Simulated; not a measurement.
# The complex Te_H-Si_Al in AlH3 (R-3c) at charge −1, part 2 of 3

One charge state (−1) of a complex in AlH3 (R-3c), run in a cell of 64 host atoms with 1 H and 1 Al taken out and 1 Te and 1 Si put in.

Plane-wave PAW DFT, PBEsol; relaxation and single points of a defect supercell at fixed charge in a uniform background.

So far: The starting structure; Relaxation, PBEsol.

**2. Relaxation, PBEsol (continued)**

Level of this step: plane-wave PAW DFT, PBEsol; relaxation of all atoms of a defect supercell at fixed charge in a uniform background.

The steps of the relaxation:

```
step  energy less that of the first step (eV)  largest force component (eV/Å)
   1                                   0.0000                         26.7531
   2                                 -10.9323                          9.4059
   3                                 -14.7907                          3.4499
   4                                 -17.1051                          1.5651
   5                                 -18.0418                          0.4643
   6                                 -18.4338                          0.4944
   7                                 -18.4996                          0.3970
   8                                 -18.6414                          0.2405
   9                                 -18.7343                          0.4423
  10                                 -18.8375                          0.7181
  11                                 -19.0156                          0.7053
  12                                 -19.2013                          0.4053
  13                                 -19.3388                          0.2253
  14                                 -19.3687                          0.2282
  15                                 -19.3675                          0.2297
  16                                 -19.3919                          0.0707
  17                                 -19.3931                          0.0620
  18                                 -19.3847                          0.2017
  19                                 -19.3951                          0.0398
  20                                 -19.3952                          0.0346
  21                                 -19.3958                          0.0110
  22                                 -19.3958                          0.0109
```

Relaxation steps 15, 18 were tried and not accepted.

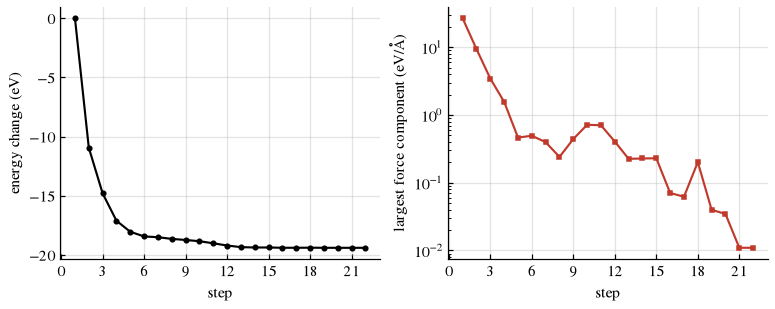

Energy and largest force along the relaxation.

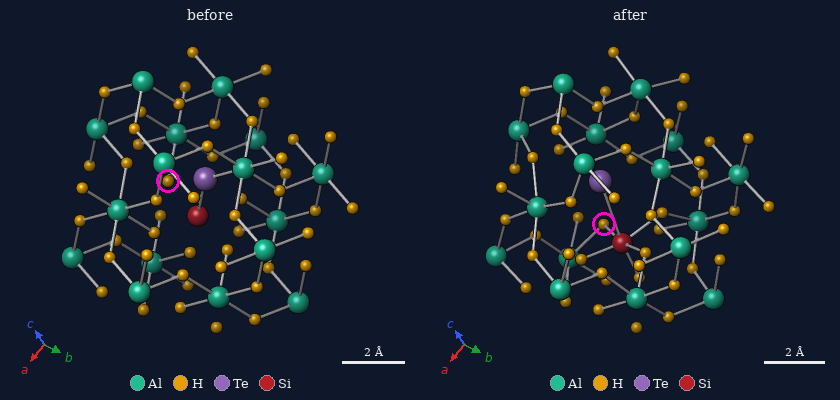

Before and after: the atoms that start within 5 Å of the centre. H13, which moves most, is ringed if it is among them. Bonds to atoms that aren't drawn are left out.

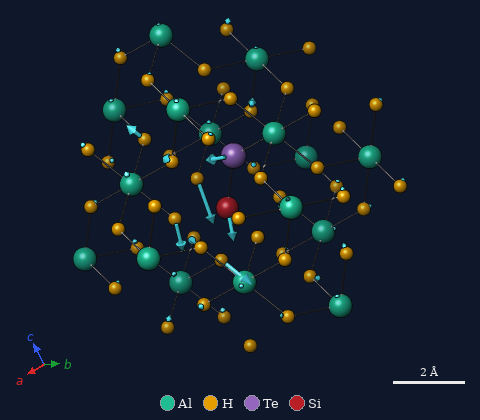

Displacements in the relaxation from the typed sites near the centre, scaled, the mean shift taken out; the longest in the cell stands for 1.69 Å. Bonds to atoms that aren't drawn are left out.

The atoms that moved most (Å, from the sites as typed, ahead of the random displacement, the mean shift of all atoms taken out):

```
atom      dx      dy      dz  length
 H13   0.044   1.551  -0.680   1.694
 H38  -0.684   1.097   0.082   1.295
 H43   0.170   0.983  -0.692   1.214
Si58   0.166   0.917  -0.300   0.979
Te28   0.823  -0.210  -0.476   0.974
 H48   0.340  -0.528   0.492   0.797
 H14  -0.138  -0.350  -0.196   0.424
 H23   0.021   0.394   0.145   0.420
```

The largest force component ends at 0.0109 eV/Å, within the tolerance of 0.02 eV/Å. The energy fell by 19.40 eV, counted from the randomly displaced start.

Neighbours of the ideal centre at the end:

```
atom  distance (Å)
Te28         0.963
Si58         1.766
 H23         1.944
 H56         1.974
Al25         2.467
 H43         2.486
 H13         2.559
 H27         2.609
```

**3. Single point on the relaxed structure**

The relaxed structure is kept and the sampling changed to a 2×2×2 shifted mesh. This run also reports how far each state near the gap is spread, and the spin density at the nuclei.

The sampling is now a 2×2×2 shifted mesh.

File qm1_M1.point/input.yaml:

```yaml
crystal:
  checkpoint: "../qm1_M1.relax.run"
  host: checkpoint
total_charge: -1
basis:
  ecutwfc: 420
  xc_grid: 2
hamiltonian:
  xc: pbesol
kpoints:
  mp_grid: { grid: [2, 2, 2], shift: [0.5, 0.5, 0.5] }
magnetization:
  spin_polarized: true
  initial_magnetization: 1
  spin_locking: { lock_magnetization: hard }
scf:
  occupations: { method: fermi_dirac, width: 0.01 }
  max_iter: 80
output:
  forces: true
  eigenvalues: true
  charged_corrections:
    epsilon: [4.97, 4.97, 5.17]
    static_epsilon: [11.61, 11.61, 14.44]
    defect_position: [0.4375, 0.529345, 0.595655]
  eigenstates: { localisation: true }
  populations: true
  efg: {}
  band_densities: [{ bands: [v1, v1] }, { bands: [c1, c1] }]
  write_density: true
  write_potential: true
  volumetric_format: npy
checkpoint:
  read: "../qm1_M1.relax.run"
  write: "../qm1_M1.point.run"
  compress: false
  write_wavefunctions: false
  write_every: 100000
```

Command:

```bash
$ dft run input.yaml --threads 2 --pin off --max-ram 3768MiB --backend cpu --events-out ev --progress --plain --runs-dir out
```

Numbers of over 12 decimals in the logs are rounded to 6 here.

The log of the run:

```text
[...]
crystal.checkpoint: the structure is that of <dir>, a `relax` run, at its step 22: its result, under pbesol at a charge of -1 e; 64 atoms read, 0 with a starting moment; crystal.structure_sha256 for this input is
Te: output.efg is read without spin–orbit coupling, which moves field gradients at and beside such atoms by some per cent and up to a factor of two; PAW files take it under magnetization.noncollinear and magnetization.spin_orbit
[...]
Crystal: 64 atoms, lattice volume = 513.518 Å³
Basis set: ecut = 420 eV, 10017 PW (Γ), exchange–correlation on 128×128×128 points (8 copies of the dense FFT grid, shifted against one another)
Bands: 121, of which v1, the nominal top of the filled ones, is band 57 counted from 1 (56 counted from 0)
Symmetry: 1 space group operations
[...]
k-points: 4 of 8 (time reversal used)
[...]
Starting moments: Σ|m| = 1 μB on 64 of 64 sites; this step starts from the density that it was given
[...]
SCF iter   7: F=-16117.733573 eV  HF=-16117.733573 eV  |F-HF|=3.26e-10  |Δ(HF+E_count)|=   5.59e-8  Δρ=3.84e-7 (↑3.84e-7 ↓3.79e-7)  dr2=4.64e-9  dr2_m=7.09e-11  M=1.000 μB ∫|m|=1.020 μB  ethr=6.14e-11  ⟨swp⟩=7.6  Hψ=3627  notcnv=0
SCF 1 converged in 7 iterations: F = -16117.733573 eV  dr2 = 4.64e-9
[...]
SCF converged after 7 iterations
Stability checked in part: among states of this total moment the steps that led to this state did not find it unstable. No probe was made; neither looks for a lower state of another moment (fixed_total_moment; see scf.lower_state_search)
Magnetization: 1.0000 μB (57.0000 up, 56.0000 down)
Absolute magnetization: 1.0208 μB (∫|ρ↑−ρ↓|, with the PAW one-centre terms)
[...]
Per-site moments (μB) at R_I (Å): [(0.012868, 0.714950), (0.004989, 0.683554), (0.00524621, 0.720051), [... 61 left out ...]
Free energy (F): -16117.733573 eV
[...]
Internal energy: -16117.733392 eV  (E = F + TS)
E sigma→0 (E₀):  -16117.733482 eV
Entropy (-TS):   -0.000180 eV (-0.003 meV/atom)
Fermi energy:    5.422093 (↑ 5.635542, ↓ 4.503404) eV
[...]
--- Forces (eV/Å), atoms counted from 1 ---
  atom   1  Al    -0.02558775     0.05653624    -0.04061775
  atom   2  Al    -0.00543477    -0.02233922     0.03194730
  [... 10 atoms left out ...]
  atom  13  H      0.00200945    -0.03548254     0.03278942
  atom  14  H     -0.00688504     0.02339940    -0.04500250
  [... 8 atoms left out ...]
  atom  23  H      0.10009352    -0.03188156    -0.02820594
  [... 1 atom left out ...]
  atom  25  Al     0.03405218    -0.02143674    -0.04395300
  [... 1 atom left out ...]
  atom  27  H     -0.04422718    -0.03485705     0.02627208
  atom  28  Te    -0.13801396     0.22933646     0.05034757
  atom  29  H     -0.02325806    -0.05804482    -0.05602474
  [... 13 atoms left out ...]
  atom  43  H     -0.24845216     0.04395332    -0.05638283
  [... 12 atoms left out ...]
  atom  56  H      0.04781958    -0.03076586     0.00626715
  [... 1 atom left out ...]
  atom  58  Si     0.15746302     0.06069172     0.06740762
  [... 6 atoms left out ...]
  max |Σ_I F_I| component: 2.00e-5 eV/Å
--- PAW observables at the nuclei: V_zz in 10²¹ V/m², potentials from the cell's mean, atoms counted from 1 ---
  [... 24 lines on atoms farther from the defect left out ...]
  atom  13  H  V_zz =    +0.923679   η = 0.6698   by run symmetry: allowed
            electrostatic potential = -39.605166 V   contact ρ = 3.015059 e/Å³   contact ρ_s (e/Å³): all electrons +0.003604, valence +0.003613
  atom  14  H  V_zz =    +1.324645   η = 0.1833   by run symmetry: allowed
[...]
atom  23  H  V_zz =    +1.037623   η = 0.3798   by run symmetry: allowed
[...]
atom  25  Al V_zz =    +0.525655   η = 0.5823   by run symmetry: allowed
[...]
atom  27  H  V_zz =    +1.050389   η = 0.2389   by run symmetry: allowed
[...]
atom  28  Te V_zz =    +5.517276   η = 0.6787   by run symmetry: allowed
[...]
atom  29  H  V_zz =    +1.112348   η = 0.2730   by run symmetry: allowed
[...]
atom  43  H  V_zz =    +1.071048   η = 0.0517   by run symmetry: allowed
[...]
atom  56  H  V_zz =    +1.014413   η = 0.4828   by run symmetry: allowed
[...]
atom  58  Si V_zz =    -3.278528   η = 0.6735   by run symmetry: allowed
[...]
F Makov-Payne    = n/a  (the rows are of the electrons' constant alone; dft place-levels tells what screens the charge)
[...]
--- Band table (eV; the first three rows and the last of 8) ---
[...]
[... further k-points left out ...]
--- Löwdin populations: 64 sites ---
  site symbol       q [e]    m [muB]
     0     Al      2.4100     0.0685
     1     Al      2.4100     0.0291
  [... 10 atoms left out ...]
    12      H      1.1346     0.0006
    13      H      1.2067    -0.0002
  [... 8 atoms left out ...]
    22      H      1.1765     0.0006
  [... 1 atom left out ...]
    24     Al      2.5128     0.0731
  [... 1 atom left out ...]
    26      H      1.1948    -0.0002
    27     Te     15.8953     0.0309
    28      H      1.1937     0.0000
  [... 13 atoms left out ...]
    42      H      1.1517     0.0009
  [... 12 atoms left out ...]
    55      H      1.1507    -0.0004
  [... 1 atom left out ...]
    57     Si      3.6141     0.0317
  [... 6 atoms left out ...]
  spilling = 0.008977 (of n_electrons = 113.000000)
--- Band densities, each state counted as filled ---
  window                                       electrons  max residual (eV)  cut levels
  bands: [v1, v1]                    1.000000 + 1.000000             3.5e-4           0
  bands: [c1, c1]                    1.000000 + 1.000000             2.6e-4           0
```

Elapsed: 78 s, on 2 threads of Arm Neoverse V1, shared host; peak memory 1.3 GiB.

Under PBEsol at a 2×2×2 shifted mesh the largest force component on this structure is 0.25 eV/Å, so it isn't at rest in these settings.

From eigenstates.tsv, first k-point; energies on the run's zero. The participation number counts the atoms that a state is spread over, of 64; bands count from 0.

```
spin  band  energy (eV)  occupation  participation  largest share on  share
down    50        1.949        1.00           30.9               H60   0.07
down    51        2.166        1.00           29.9              Te28   0.08
down    52        2.388        1.00           17.2              Te28   0.18
down    53        2.752        1.00           25.1              Te28   0.11
down    54        3.138        1.00           15.2              Te28   0.21
down    55        3.273        1.00           15.6              Te28   0.21
down    56        5.260        0.00           38.5               Al9   0.06
down    57        5.748        0.00           57.5               Al2   0.03
down    58        6.050        0.00           54.7              Al41   0.04
down    59        6.407        0.00           51.7              Al50   0.05
down    60        6.479        0.00           56.0               Al2   0.03
  up    51        2.143        1.00           30.0              Te28   0.08
  up    52        2.357        1.00           17.4              Te28   0.18
  up    53        2.726        1.00           25.6              Te28   0.10
  up    54        3.103        1.00           15.6              Te28   0.21
  up    55        3.240        1.00           16.1              Te28   0.20
  up    56        5.129        1.00           37.2               Al9   0.07
  up    57        5.687        0.01           57.0               Al2   0.03
  up    58        5.984        0.00           54.1              Al41   0.04
  up    59        6.344        0.00           51.3              Al50   0.05
  up    60        6.421        0.00           55.8               Al2   0.03
  up    61        6.634        0.00           45.4               Al9   0.06
```

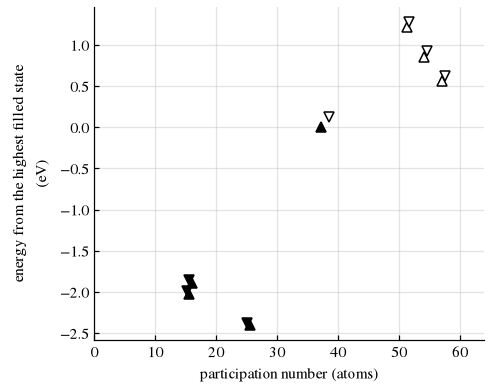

States next to the filling edge at the first k-point: energy against spread. Filled marks are occupied, open marks empty; triangles up and down are the spins.

Löwdin populations of the atoms near the centre, and their excess over far atoms of the same element, which can also hold differences between inequivalent host sites (the log counts sites from 0):

```
atom  distance from the centre (Å)  electrons  excess
Te28                          0.96     15.895       -
Si58                          1.77      3.614       -
 H23                          1.94      1.176  -0.026
 H56                          1.97      1.151  -0.052
Al25                          2.47      2.513   0.115
 H43                          2.49      1.152  -0.051
 H13                          2.56      1.135  -0.068
 H27                          2.61      1.195  -0.008
```

The atoms' spheres hold 0.26 of the 1 μB, none over 0.02 μB.

Contact couplings A = (2/3) μ0 ge μB gN μN ρs / (2S h), for each element's most abundant magnetic isotope:

```
atom  isotope  distance from the centre (Å)  contact spin density (e/Å³)  A (MHz)
 Al9     27Al                          3.21                         2.75    474.5
Al26     27Al                          4.66                         1.98    342.5
Al41     27Al                          3.17                         1.93    333.7
Te28    125Te                          0.96                         1.57   -331.4
 Al1     27Al                          4.83                         1.80    311.0
Al10     27Al                          4.05                         1.79    308.5
Al25     27Al                          2.47                         1.77    306.1
Al18     27Al                          3.80                         1.36    235.5
Al42     27Al                          4.19                         1.19    205.1
Al34     27Al                          4.20                         1.03    178.4
```

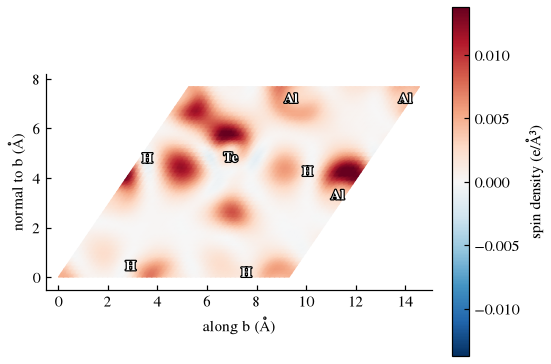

Spin density in the bc plane at fractional x = 0.437, through the centre, with atoms of H and Te and Al within 0.45 Å of it.

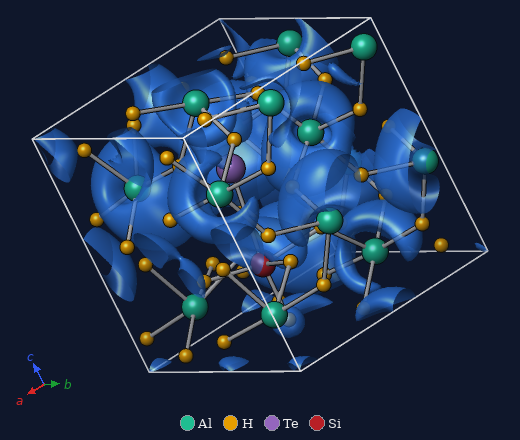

Surface of spin density = 0.0046 e/Å³, which holds about 50 % of the integral of its size. Bonds to atoms that aren't drawn are left out.

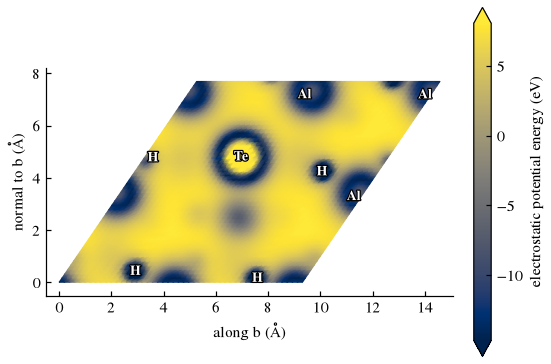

Electrostatic potential energy in the bc plane at fractional x = 0.437, through the centre, with atoms of H and Te and Al within 0.45 Å of it. With pseudopotentials it is smooth inside the atoms' cores, unlike the true potential.

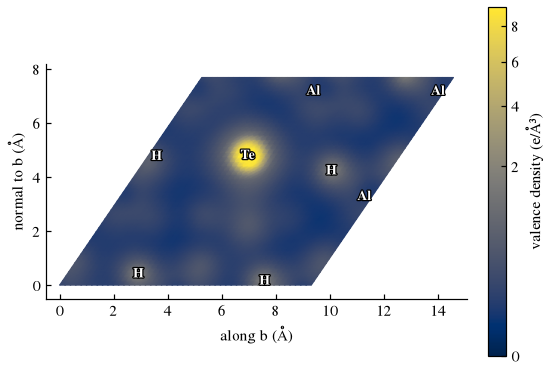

Valence density in the bc plane at fractional x = 0.437, through the centre, with atoms of H and Te and Al within 0.45 Å of it. It is the smooth field of the valence electrons, not physical close to the nuclei. The colour scale is stretched toward low values.

[end of part 2 of 3]

[Logs are printed without paths, hosts, clocks, repeated set-up lines and the standing remarks that a program may print on its own settings, such as how far it seeks lower states.]

[Hosts, paths, dates, database ids (printed as entryN), source tags and the programs' standing remarks are cut or masked in the printed files.]

[A defect's name tells the site on which it was built; relaxed atoms can leave that site.]

[For some hosts the program warned that the k-mesh of the response run may be too coarse for force constants and the static dielectric constant; such warnings are not shown here.]
